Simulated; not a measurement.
**Run report: CsEuCl3, single-point calculation**

System: CsEuCl3 (P4mm, 5 atoms in the cell).
Method: DFT PBE, scalar-relativistic, plane waves, PAW, spin-polarised.

The structure derives from an entry of the Crystallography Open Database. Figures and captions count atoms from 1; the log counts them from 0 in places.

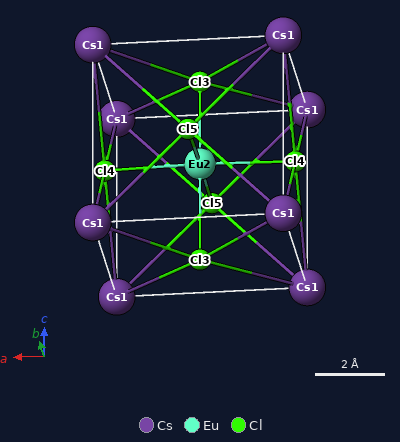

Fig. 1: The structure as given in the input (ball-and-stick view of the cell of the calculation, seen at an oblique angle; atoms are numbered from 1 in the order of the input). An atom can appear more than once, as a periodic image.

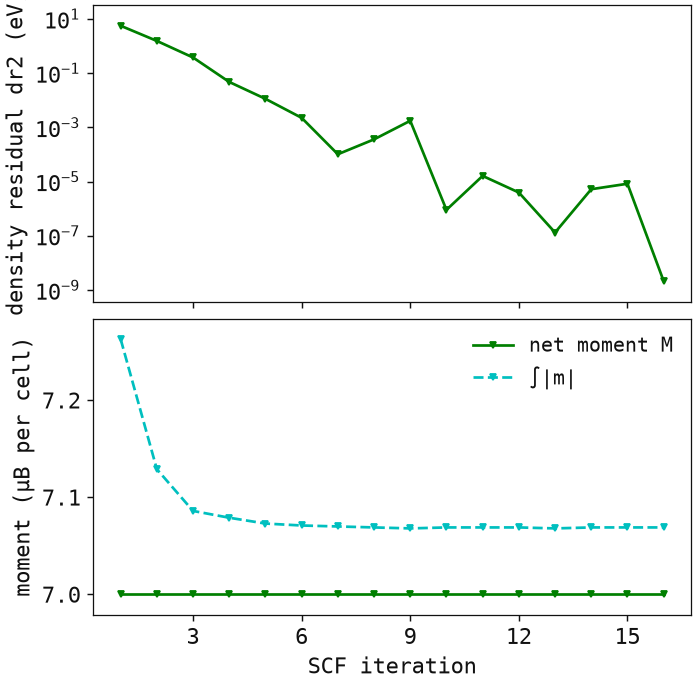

Fig. 2: Convergence of the self-consistent field: density residual dr2 and magnetic moment against the SCF iteration. The residual falls unevenly and jumps up by a factor of two or more 4 times on the way down. The net moment stays at 7.0 μB per cell.

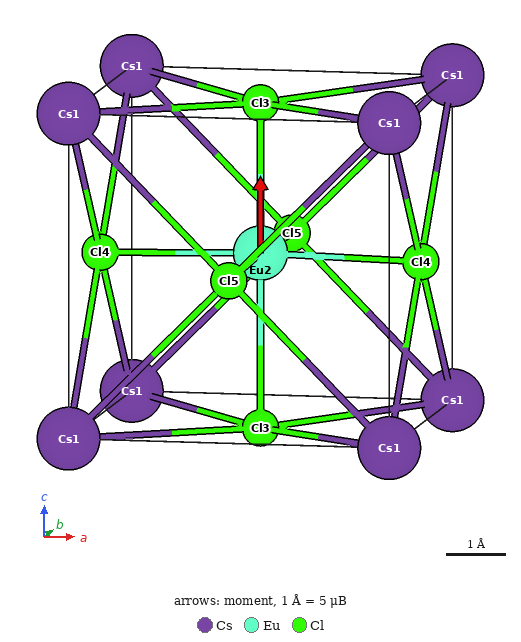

Fig. 3: Magnetic moments of the sites as red arrows (ball-and-stick view of the cell of the calculation, seen slightly off an axis; atoms are numbered from 1 in the order of the input); small moments hardly show. The run is collinear, so the axis drawn is arbitrary. Site moments: Eu2 (6.74 μB). They are counted near the atoms and needn't add up to the moment of the cell.

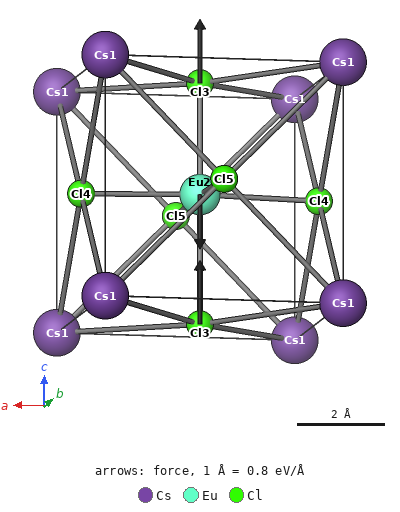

Fig. 4: Forces on the atoms as black arrows (ball-and-stick view of the cell of the calculation, seen at an oblique angle; atoms are numbered from 1 in the order of the input); the smallest are left out. The largest act on Cl3 (1.21 eV/Å); Eu2 (1.04 eV/Å). The geometry is not a stationary point of this energy.

These pictures come from the run below.

Input:
```yaml
crystal:
  lattice:
    - [5.60656539, 0.0, 0.0]
    - [0.0, 5.60656539, 0.0]
    - [0.0, 0.0, 5.63766839]
  atoms:
    - { symbol: Cs, position: [0.0, 0.0, 0.0] }
    - { symbol: Eu, position: [0.5, 0.5, 0.512], spin: 7.0 }
    - { symbol: Cl, position: [0.5, 0.5, 0.974] }
    - { symbol: Cl, position: [0.0, 0.5, 0.5] }
    - { symbol: Cl, position: [0.5, 0.0, 0.5] }
basis:
  ecutwfc: 420
kpoints:
  mp_grid: { grid: [4, 4, 4] }
hamiltonian:
  xc: pbe
scf:
  occupations: { method: gaussian, width: 0.1 }
  lower_state_search: "off"
output:
  forces: true
  stress: true
  eigenvalues: true
  populations: true
  hubbard: { sites: [{ species: Eu, l: f }] }
magnetization:
  spin_polarized: true
```

Launch command:
```bash
dft run input.yaml --threads 8 --pin off --max-ram 14336MiB --backend cpu --events-out ev --progress --plain --runs-dir out
```

Output:
```
Eu: projections on atomic orbitals take those of the free atom [Kr 4d10] 4f7 5s2 5p6 5d0 6s2, of charge +0.00 (hamiltonian.pseudopotentials.projection_atoms); the dataset's partial waves leave at most 1.0e-3 of an orbital's norm unspanned inside its sphere
Engine: dft, aarch64-unknown-linux-gnu
Pseudopotentials: kind: paw
Pseudopotential: Cs, paw, valence charge 9, recommended cutoff 420 eV (normal), Cs.paw
Pseudopotential: Eu, paw, valence charge 17, recommended cutoff 420 eV (normal), Eu.paw
Pseudopotential: Cl, paw, valence charge 7, recommended cutoff 420 eV (normal), Cl.paw
Functional definition: PBE
  parameter kappa = 0.804
  parameter beta = 0.06672455060314922
  exchange = pbe_x(kappa = kappa, mu = beta*pi^2/3)
  correlation = pbe_c(beta = beta)
Crystal: 5 atoms, lattice volume = 177.212 Å³
Basis set: ecut = 420 eV, 3423 PW (Γ), exchange–correlation on 80×80×80 points (8 copies of the dense FFT grid, shifted against one another)
Bands: 33, of which v1, the nominal top of the filled ones, is band 24 counted from 1 (23 counted from 0)
Symmetry: 8 space group operations
Space group: P4mm (ITA 99), of the structure as read, at distance tolerance 5.6e-5 Å
Magnetic group: BNS 99.163 (UNI 823), of the structure as read, at distance tolerance 5.6e-5 Å
k-points: 18 of 64 (time reversal used)
Non-local potential: Cs, projectors of the file, l = 0: 3, l = 1: 2, l = 2: 2, l = 3: 2
Non-local potential: Eu, projectors of the file, l = 0: 3, l = 1: 2, l = 2: 2, l = 3: 3
Non-local potential: Cl, projectors of the file, l = 0: 2, l = 1: 2, l = 2: 2
PAW form: soft (Blöchl's): semilocal exchange-correlation on the pseudo side does not see the compensation charge
PAW one-centre angular grid: Cs, 194 points (default); XC on 64 Gauss nodes
PAW one-centre angular grid: Eu, 590 points (default); XC on 64 Gauss nodes
PAW one-centre angular grid: Cl, 110 points (default); XC on 64 Gauss nodes
Initial density: superposition of atomic densities (chi_scale 0.1, normalization cell, long waves kept (reshape's long-wave potential 0.01 eV rms))
Starting moments: Σ|m| = 7 μB on 1 of 5 sites
Initial wavefunctions: pseudopotential atomic-orbital guess
Functional: x = pbe(κ = 0.804, μ = 0.2195149727645171), c = pbe(β = 0.06672455060314922)
SCF iter   1: F=—  HF=-17686.137481 eV  |F-HF|=—  |Δ(HF+E_count)|=         —  Δρ=1.59e-1 (↑1.59e-1 ↓1.14e-1)  dr2=5.62e0  dr2_m=2.99e1  M=7.000 μB ∫|m|=7.263 μB  β_m=1.00  ethr=3.10e-3  ⟨swp⟩=9.0  Hψ=5586  notcnv=0
preconditioner: auto → Resta (q_TF=auto, 2.187 Å⁻¹)  ε∞=4.3  [insulator: Δε(μ)=2.713 eV  Ē_g=9.726 eV  σ=0.100 eV  W_gap=1.00  n_scr=26 (ndim 8)  ℏωp=17.6 eV  f_vac=0.010  D(μ)=0.00/eV (n_scr^D=0)  ε∞_Penn≈4.3]
spin=Collinear: Resta preconditioning applied to the charge; magnetization (m = ρ↑ − ρ↓) channel mixes plain (no charge-response kernel on spin).
SCF iter   2: F=—  HF=-17679.239340 eV  |F-HF|=—  |Δ(HF+E_count)|=    6.90e0  Δρ=2.83e-2 (↑2.83e-2 ↓1.42e-2)  dr2=1.55e0  dr2_m=5.92e-1  M=7.000 μB ∫|m|=7.129 μB  β_m=1.00  ethr=3.10e-3  ⟨swp⟩=3.7  Hψ=3396  notcnv=0  defer=64
SCF iter   3: F=—  HF=-17681.616984 eV  |F-HF|=—  |Δ(HF+E_count)|=    2.38e0  Δρ=5.64e-3 (↑5.64e-3 ↓4.39e-3)  dr2=3.79e-1  dr2_m=5.30e-3  M=7.000 μB ∫|m|=7.086 μB  β_m=1.00  ethr=3.10e-3  ⟨swp⟩=4.2  Hψ=3259  notcnv=0  defer=95
SCF iter   4: F=—  HF=-17683.948068 eV  |F-HF|=—  |Δ(HF+E_count)|=    2.33e0  Δρ=2.62e-3 (↑2.42e-3 ↓2.62e-3)  dr2=4.74e-2  dr2_m=2.35e-3  M=7.000 μB ∫|m|=7.079 μB  β_m=0.30  ethr=8.07e-4  ⟨swp⟩=3.3  Hψ=2779  notcnv=0  defer=100
SCF iter   5: F=—  HF=-17685.469920 eV  |F-HF|=—  |Δ(HF+E_count)|=    1.52e0  Δρ=2.68e-3 (↑2.40e-3 ↓2.68e-3)  dr2=1.13e-2  dr2_m=7.87e-3  M=7.000 μB ∫|m|=7.073 μB  β_m=0.30  ethr=1.01e-4  ⟨swp⟩=2.4  Hψ=2398  notcnv=0  defer=121
SCF iter   6: F=—  HF=-17686.174461 eV  |F-HF|=—  |Δ(HF+E_count)|=   7.05e-1  Δρ=2.65e-3 (↑2.21e-3 ↓2.65e-3)  dr2=2.25e-3  dr2_m=9.13e-3  M=7.000 μB ∫|m|=7.071 μB  β_m=0.30  ethr=2.41e-5  ⟨swp⟩=2.5  Hψ=1959  notcnv=0  defer=121
SCF iter   7: F=—  HF=-17686.546993 eV  |F-HF|=—  |Δ(HF+E_count)|=   3.73e-1  Δρ=2.23e-3 (↑2.23e-3 ↓2.23e-3)  dr2=1.02e-4  dr2_m=8.02e-3  M=7.000 μB ∫|m|=7.070 μB  β_m=0.30  ethr=4.78e-6  ⟨swp⟩=2.5  Hψ=2379  notcnv=0  defer=121
SCF iter   8: F=—  HF=-17686.711588 eV  |F-HF|=—  |Δ(HF+E_count)|=   1.65e-1  Δρ=1.95e-3 (↑1.53e-3 ↓1.95e-3)  dr2=3.61e-4  dr2_m=4.86e-3  M=7.000 μB ∫|m|=7.069 μB  β_m=0.30  ethr=2.17e-7  ⟨swp⟩=3.1  Hψ=2756  notcnv=0  defer=121
SCF iter   9: F=—  HF=-17686.790490 eV  |F-HF|=—  |Δ(HF+E_count)|=   7.89e-2  Δρ=2.31e-3 (↑2.31e-3 ↓1.35e-3)  dr2=1.75e-3  dr2_m=5.32e-3  M=7.000 μB ∫|m|=7.068 μB  β_m=0.30  ethr=2.17e-7  ⟨swp⟩=3.3  Hψ=2996  notcnv=0  defer=121
SCF iter  10: F=—  HF=-17686.828634 eV  |F-HF|=—  |Δ(HF+E_count)|=   3.81e-2  Δρ=1.16e-3 (↑1.16e-3 ↓1.15e-3)  dr2=9.05e-7  dr2_m=2.17e-3  M=7.000 μB ∫|m|=7.069 μB  β_m=0.30  ethr=2.17e-7  ⟨swp⟩=3.0  Hψ=2507  notcnv=0  defer=121
SCF iter  11: F=—  HF=-17686.848398 eV  |F-HF|=—  |Δ(HF+E_count)|=   1.98e-2  Δρ=9.34e-4 (↑8.60e-4 ↓9.34e-4)  dr2=1.62e-5  dr2_m=1.31e-3  M=7.000 μB ∫|m|=7.069 μB  β_m=0.30  ethr=1.93e-9  ⟨swp⟩=3.4  Hψ=3074  notcnv=0  defer=118
Mixer restart at iter 11: flushing history
spin-set hold released at iteration 11 (site moments contracting): the magnetisation degrees of freedom join the quasi-Newton model from the next iteration; the mixer history was flushed
SCF iter  12: F=—  HF=-17686.858360 eV  |F-HF|=—  |Δ(HF+E_count)|=   9.96e-3  Δρ=7.43e-4 (↑7.07e-4 ↓7.43e-4)  dr2=3.95e-6  dr2_m=8.54e-4  M=7.000 μB ∫|m|=7.069 μB  β_m=0.64  ethr=1.93e-9  ⟨swp⟩=3.4  Hψ=2694  notcnv=0  defer=118
SCF iter  13: F=—  HF=-17686.868689 eV  |F-HF|=—  |Δ(HF+E_count)|=   1.03e-2  Δρ=1.44e-4 (↑1.44e-4 ↓1.36e-4)  dr2=1.32e-7  dr2_m=3.17e-5  M=7.000 μB ∫|m|=7.068 μB  β_m=0.82  ethr=1.93e-9  ⟨swp⟩=4.2  Hψ=3317  notcnv=0  defer=118
SCF iter  14: F=—  HF=-17686.868675 eV  |F-HF|=—  |Δ(HF+E_count)|=   1.44e-5  Δρ=6.92e-5 (↑6.92e-5 ↓1.22e-5)  dr2=5.23e-6  dr2_m=2.59e-6  M=7.000 μB ∫|m|=7.069 μB  β_m=0.81  ethr=2.80e-10  ⟨swp⟩=3.8  Hψ=2851  notcnv=0  defer=118
SCF iter  15: F=—  HF=-17686.868676 eV  |F-HF|=—  |Δ(HF+E_count)|=   1.66e-6  Δρ=6.62e-5 (↑6.62e-5 ↓1.23e-5)  dr2=8.31e-6  dr2_m=1.36e-6  M=7.000 μB ∫|m|=7.069 μB  β_m=0.81  ethr=2.80e-10  ⟨swp⟩=3.7  Hψ=2975  notcnv=0  defer=118
SCF iter  16: F=-17686.868673 eV  HF=-17686.868673 eV  |F-HF|=1.35e-9  |Δ(HF+E_count)|=   3.52e-6  Δρ=1.11e-6 (↑5.56e-7 ↓1.11e-6)  dr2=2.13e-9  dr2_m=7.32e-10  M=7.000 μB ∫|m|=7.069 μB  ethr=2.13e-10  ⟨swp⟩=14.4  Hψ=8518  notcnv=0
SCF 1 converged in 16 iterations: F = -17686.868673 eV  dr2 = 2.13e-9
  greatest PAW one-centre occupation: 1.000 electrons in one spin orbital (limit 2), on the Eu atom at site 1 (counted from 0), in its partial waves of l = 0
SCF converged after 16 iterations
Magnetization: 7.0000 μB (27.0000 up, 20.0000 down)
Absolute magnetization: 7.0686 μB (∫|ρ↑−ρ↓|, with the PAW one-centre terms)
Spin contamination: 0.0063 ħ² per cell (⟨S²⟩ above its minimum at these occupations)
Per-site moments (μB) at R_I (Å): [(0.0031790675092600203, 1.636449069705824), (6.742360185195762, 1.0743986534242498), (-0.009748251780260361, 1.0743986534242498), (-0.008129267245566703, 1.15669079794226), (-0.008129267245569428, 1.15669079794226)]
Free energy (F): -17686.868673 eV
Harris-Foulkes:  -17686.868673 eV  (|F-HF|=1.35e-9)
Internal energy: -17686.868673 eV  (E = F + TS)
E sigma→0 (E₀):  -17686.868673 eV
Entropy (-TS):   -0.000000 eV (-0.000 meV/atom)
Fermi energy:    6.921727 eV
--- Per-component energies (eV) ---
  E_band       = -194.438536
  E_kinetic    = 978.998856
  E_local      = -3914.642964  (includes V_loc(G=0)·N_el)
  E_nonlocal   = 595.409692
  E_hartree    = 1540.961886
  E_xc         = -674.561016
  E_vxc        = -697.435387  (∫ρ·V_xc dr)
  E_paw        = -13436.364628  (= ΣΔE_a)
  E_vpaw       = -238.693658  (= ΣTr[D̂ρ^β])
  E_aug_tail   = 0.000267  (compensation charges beyond the density's cutoff)
  E_ewald      = -2776.670766
  E_smearing   = -0.000000  (= −TS)
  E_closure    = -0.000000  (closes the sum)
  Σ components = -17686.868673   (vs F -17686.868673, Δ=0.00e0)
--- Forces (eV/Å), atoms counted from 1 ---
  atom   1  Cs    -0.00000000    -0.00000000    -0.00227063
  atom   2  Eu    -0.00000000    -0.00000000    -1.04015493
  atom   3  Cl     0.00000000    -0.00000000     1.21098966
  atom   4  Cl    -0.00000000     0.00000000    -0.08428391
  atom   5  Cl    -0.00000000     0.00000000    -0.08428391
  max |Σ_I F_I| component: 3.72e-6 eV/Å
--- Stress (GPa, compression-positive) ---
        0.841485       0.000000       0.000000
        0.000000       0.841485       0.000000
        0.000000       0.000000       1.807876
  P = ⅓ Tr σ = 1.1636 GPa (11.636 kbar)
--- Band table (eV; the first three rows and the last of 36) ---
  k-point 0 ↑: bands = ["-35.0183", "-17.0835", "-14.0774", "-13.9825", "-13.9825", "-10.4770", "-10.2730", "-10.2579", "-3.8850", "-3.8850", "-3.8829", "1.0918", "1.0918", "1.1008", "1.6208", "1.6208", "1.6602", "1.8140", "1.8384", "1.8384", "6.4595", "6.5109", "6.5109", "6.5109", "6.5965", "6.6071", "6.6071", "7.2079", "7.5468", "7.5823", "7.5823", "8.5206", "8.5433"]
  k-point 1 ↑: bands = ["-35.0182", "-17.0826", "-14.1415", "-13.9820", "-13.9820", "-10.4367", "-10.2719", "-10.1393", "-3.8781", "-3.8781", "-3.8775", "0.7736", "1.1167", "1.1167", "1.4794", "1.5177", "1.5177", "1.6034", "1.7999", "1.7999", "6.4548", "6.4718", "6.4718", "6.5104", "6.5225", "6.5886", "6.5886", "7.6531", "7.8196", "8.1383", "8.1383", "8.9073", "8.9190"]
  k-point 2 ↑: bands = ["-35.0181", "-17.0816", "-14.2019", "-13.9815", "-13.9815", "-10.4234", "-10.2708", "-9.9930", "-3.8719", "-3.8712", "-3.8712", "0.3816", "1.1631", "1.1631", "1.2855", "1.3921", "1.3921", "1.5488", "1.7676", "1.7676", "6.4442", "6.4442", "6.4506", "6.4848", "6.5100", "6.5831", "6.5831", "7.7773", "8.7862", "8.8741", "8.8741", "8.9493", "9.4297"]
  k-point 17 ↓: bands = ["-31.9035", "-17.0768", "-12.2772", "-12.1555", "-12.1555", "-9.6227", "-9.6227", "-9.5963", "-3.9461", "-3.9461", "-3.9398", "0.0548", "0.7194", "0.7307", "0.9133", "0.9133", "0.9381", "2.0783", "2.0783", "2.1149", "8.8921", "8.9159", "8.9159", "9.2357", "10.8529", "10.8529", "10.8597", "10.9207", "10.9207", "10.9327", "11.0150", "11.0313", "11.1279"]
--- Löwdin populations: 5 sites ---
  site symbol       q [e]    m [muB]
     0     Cs      8.1473     0.0030
     1     Eu     16.6703     7.0024
     2     Cl      7.3488    -0.0106
     3     Cl      7.3653    -0.0102
     4     Cl      7.3653    -0.0102
  spilling = 0.002192 (of n_electrons = 47.000000)
--- Occupation matrices: 1 shell (Löwdin-built; ε = 2.00e-2, provisional) ---
  Eu1 f_4F: site group C4v (4mm)
  Eu1 f_4F up     Tr n = 6.9616  λ = 0.990 0.992 0.992 0.996 0.996 0.997 0.998  [7× z3 0.14 (T1u 0.43) E(0.57)]
  Eu1 f_4F dn     Tr n = 0.0406  λ = 0.000 0.004 0.004 0.004 0.010 0.010 0.010  [7× z3 0.14 (T1u 0.43) E(0.57)]
  Tr n, λ and their labels are of the run-group-symmetrised matrices; stabiliser: 8 of 16 elements of G0×{1,Θ} (closed), max defect 4.0e-15 at τ = 4.2e-3
```

File populations.tsv:
```
# site	symbol	l	j	q_up	q_dn
# orbitals = lowdin
# n_electrons = 47.000000
# spilling = 0.002192
# projection_atom_Eu: [Kr 4d10] 4f7 5s2 5p6 5d0 6s2
0	Cs	0_5S	-	0.986451	0.986216
0	Cs	0_6S	-	0.103330	0.100889
0	Cs	1_5P	-	2.985387	2.985058
1	Eu	0_5S	-	0.988776	0.990615
1	Eu	0_6S	-	0.189814	0.176883
1	Eu	1_5P	-	2.993201	2.989733
1	Eu	2_5D	-	0.702978	0.636131
1	Eu	3_4F	-	6.961583	0.040552
2	Cl	0_3S	-	0.912584	0.912152
2	Cl	1_3P	-	2.756554	2.767559
3	Cl	0_3S	-	0.913957	0.913561
3	Cl	1_3P	-	2.763586	2.774158
4	Cl	0_3S	-	0.913957	0.913561
4	Cl	1_3P	-	2.763586	2.774158
```

Key numbers:

- outcome: converged
- space group (tolerance 0.01 Å): P4mm (99)
- electrons treated: 47
- free energy: −17686.8687 eV
- Fermi energy: 6.922 eV
- gap on the k-point mesh: 0.60 eV
- net moment of the cell: 7.00 μB
- integrated absolute moment: 7.07 μB
- pressure: 1.16 GPa
- largest force (length of the vector): 1.211 eV/Å
- hardware: 8 threads of Arm Neoverse V1, 24 GiB of memory available, shared host
- wall time: 6.6 s (CPU time 48 s)
- peak memory: 0.71 GiB

The electronic state found may not be the lowest one. Semilocal DFT without U tends to delocalise the f electrons of such compounds and to underestimate the gap.
